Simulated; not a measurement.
## A series of single points on AlN

System: AlN (F-43m, 2 atoms in the cell).
Method: Kohn-Sham DFT of a periodic cell, PBE, built-in PAW, no spin polarisation.

The 6 runs differ only in the geometry, by an even scaling of the cell at fixed fractional positions. The structure derives from a Materials Project entry.

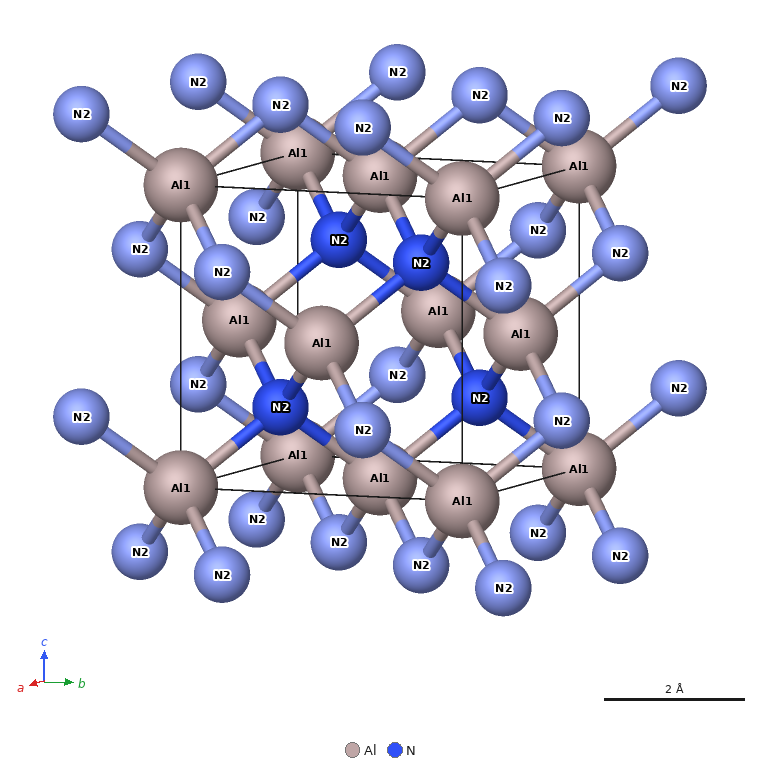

Figure 1. The structure of run 4 (ball-and-stick view of the cell 4 times as large as that of the calculation, set on its symmetry axes, seen slightly off an axis; neighbours outside the cell are drawn fainter; atoms are numbered from 1 in the order of the input).

## Input of run 4
```yaml
crystal:
  lattice:
    - [0.0, 2.1839935596, 2.1839935596]
    - [2.1839935596, 0.0, 2.1839935596]
    - [2.1839935596, 2.1839935596, 0.0]
  atoms:
    - { symbol: Al, position: [0.0, 0.0, 0.0] }
    - { symbol: "N", position: [0.25, 0.25, 0.25] }
hamiltonian:
  xc: pbe
  pseudopotentials: { kind: paw }
kpoints:
  mp_grid: { grid: [10, 10, 10] }
scf:
  occupations: { method: fermi_dirac, width: 0.05 }
output:
  forces: true
  stress: true
  eigenvalues: true
```

Command:
```bash
dft run input.yaml --threads 2 --pin off --max-ram 5120MiB --backend cpu --events-out ev --progress --plain --runs-dir out
```

Lattice vectors (Å) and fractional positions of run 4:
```
   0.000000    2.183994    2.183994
   2.183994    0.000000    2.183994
   2.183994    2.183994    0.000000
Al  0.000000  0.000000  0.000000
N   0.250000  0.250000  0.250000
```

Run 2 differs from it as follows:
```diff
-    - [0.0, 2.1839935596, 2.1839935596]
-    - [2.1839935596, 0.0, 2.1839935596]
-    - [2.1839935596, 2.1839935596, 0.0]
+    - [0.0, 2.1544765148, 2.1544765148]
+    - [2.1544765148, 0.0, 2.1544765148]
+    - [2.1544765148, 2.1544765148, 0.0]
```

## Results, with one run withheld

```csv
run,volume per atom (Å³),"free energy per atom, from the lowest run given (meV)",pressure (GPa),gap on the mesh (eV)
1,9.792,49.93,19.57,3.36
2,10.001,?,?,?
3,10.209,12.81,9.30,3.34
4,10.417,3.67,4.86,3.33
5,10.626,0.00,0.83,3.31
6,11.042,7.25,−6.16,3.29
```

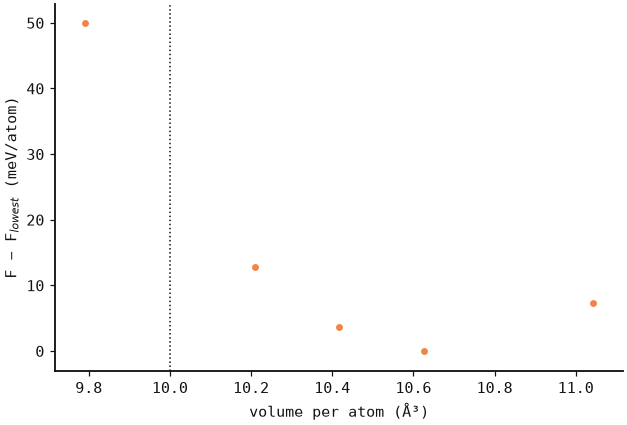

Figure 2. Free energy per atom of the runs given; the dotted line marks run 2.

What should run 2 give?

A cubic polynomial in V^(−2/3) (the Birch–Murnaghan form), fitted to the 5 runs given, misses them by under 0.01 meV per atom. With x = V^(−2/3) − 0.20984 Å⁻², it reads F = 4.0973 + 2388.3 x + 3.3831e+05 x² − 1.3516e+05 x³ (meV per atom). At run 2 it gives 27.99 meV per atom, and the run itself gives 28.07. The slope of the fit gives a pressure −dF/dV of 14.17 GPa there, and the run prints 14.19 GPa. The fit has its minimum at 10.671 Å³ per atom, where V d²F/dV² gives 193 GPa: the bulk modulus at this level, since symmetry fixes the shape and the positions. The gap on the mesh goes, without turning, from 3.36 eV in run 1 to 3.29 eV in run 6; run 2 has 3.35 eV. These are gaps of this functional on this mesh, which can miss the band edges; they aren't the measured gap.

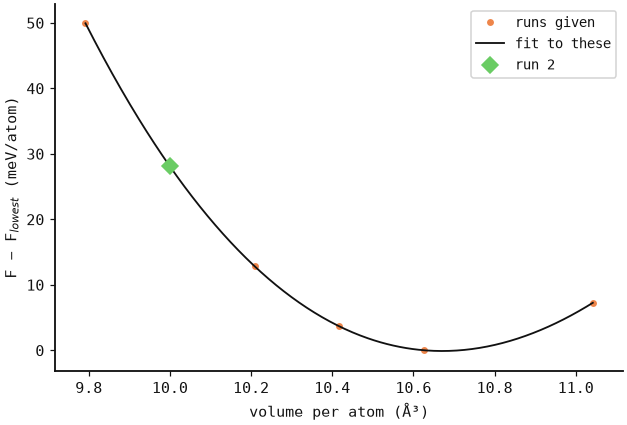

Figure 3. The fit and the withheld run.

## Output, shortened to warnings, some set-up lines, iterations and results (run 2)
```
Basis set: ecut = 420 eV, 387 PW (Γ), exchange–correlation on 48×48×48 points (8 copies of the dense FFT grid, shifted against one another)
Symmetry: 24 space group operations
k-points: 47 of 1000 (time reversal used)
Initial density: superposition of atomic densities (neutral atoms: chi_scale 0, normalization atom), corrected by the library's trained network
[...]
SCF iter   1: F=—  HF=-924.154520 eV  |F-HF|=—  |Δ(HF+E_count)|=         —  Δρ=7.43e-4  dr2=2.78e-5  ethr=1.77e-3  ⟨swp⟩=4.7  Hψ=2728  notcnv=0
SCF iter   2: F=—  HF=-924.154652 eV  |F-HF|=—  |Δ(HF+E_count)|=   1.32e-4  Δρ=3.63e-4  dr2=6.44e-6  ethr=3.47e-7  ⟨swp⟩=2.6  Hψ=940  notcnv=0
SCF iter   3: F=—  HF=-924.154689 eV  |F-HF|=—  |Δ(HF+E_count)|=   3.72e-5  Δρ=1.28e-4  dr2=2.29e-6  ethr=8.05e-8  ⟨swp⟩=2.0  Hψ=564  notcnv=0
SCF iter   4: F=-924.154689 eV  HF=-924.154689 eV  |F-HF|=5.61e-8  |Δ(HF+E_count)|=   1.80e-7  Δρ=2.10e-5  dr2=3.80e-8  ethr=2.86e-8  ⟨swp⟩=2.6  Hψ=543  notcnv=0
SCF iter   5: F=-924.154689 eV  HF=-924.154689 eV  |F-HF|=7.96e-10  |Δ(HF+E_count)|=   6.27e-8  Δρ=8.52e-6  dr2=6.26e-9  ethr=4.75e-10  ⟨swp⟩=2.7  Hψ=589  notcnv=0
SCF iter   6: F=-924.154689 eV  HF=-924.154689 eV  |F-HF|=5.31e-11  |Δ(HF+E_count)|=   1.90e-9  Δρ=1.13e-6  dr2=1.23e-10  ethr=7.83e-11  ⟨swp⟩=1.0  Hψ=1156  notcnv=0
SCF 1 converged in 6 iterations: F = -924.154689 eV  dr2 = 1.23e-10
SCF converged after 6 iterations
Free energy (F): -924.154689 eV
Harris-Foulkes:  -924.154689 eV  (|F-HF|=5.31e-11)
Internal energy: -924.154689 eV  (E = F + TS)
E sigma→0 (E₀):  -924.154689 eV
Fermi energy:    9.127328 eV
--- Per-component energies (eV) ---
  E_band       = 18.267631
  E_kinetic    = 161.361046
  E_local      = -219.041106  (includes V_loc(G=0)·N_el)
  E_nonlocal   = 55.932172
  E_hartree    = 76.139602
  E_xc         = -102.384516
  E_vxc        = -108.665511  (∫ρ·V_xc dr)
  E_paw        = -595.494863  (= ΣΔE_a)
  E_vpaw       = -23.598344  (= ΣTr[D̂ρ^β])
  E_aug_tail   = 0.000098  (compensation charges beyond the density's cutoff)
  E_ewald      = -300.667122
  E_smearing   = -0.000000  (= −TS)
  E_closure    = 0.000000  (closes the sum)
  Σ components = -924.154689   (vs F -924.154689, Δ=0.00e0)
--- Forces (eV/Å), atoms counted from 1 ---
  atom   1  Al     0.00000000    -0.00000000    -0.00000000
  atom   2  N     -0.00000000     0.00000000    -0.00000000
  max |Σ_I F_I| component: 1.67e-16 eV/Å
--- Stress (GPa, compression-positive) ---
       14.191600       0.000000      -0.000000
        0.000000      14.191600       0.000000
       -0.000000       0.000000      14.191600
  P = ⅓ Tr σ = 14.1916 GPa (141.916 kbar)
```

Time and hardware: 6 timed runs behind this (PBE single point; inputs of 2 atoms) took 0.61 to 0.64 s of wall time each (median 0.63 s), on 2 threads of Arm Neoverse V1. The hosts were shared, and the program was a development build.
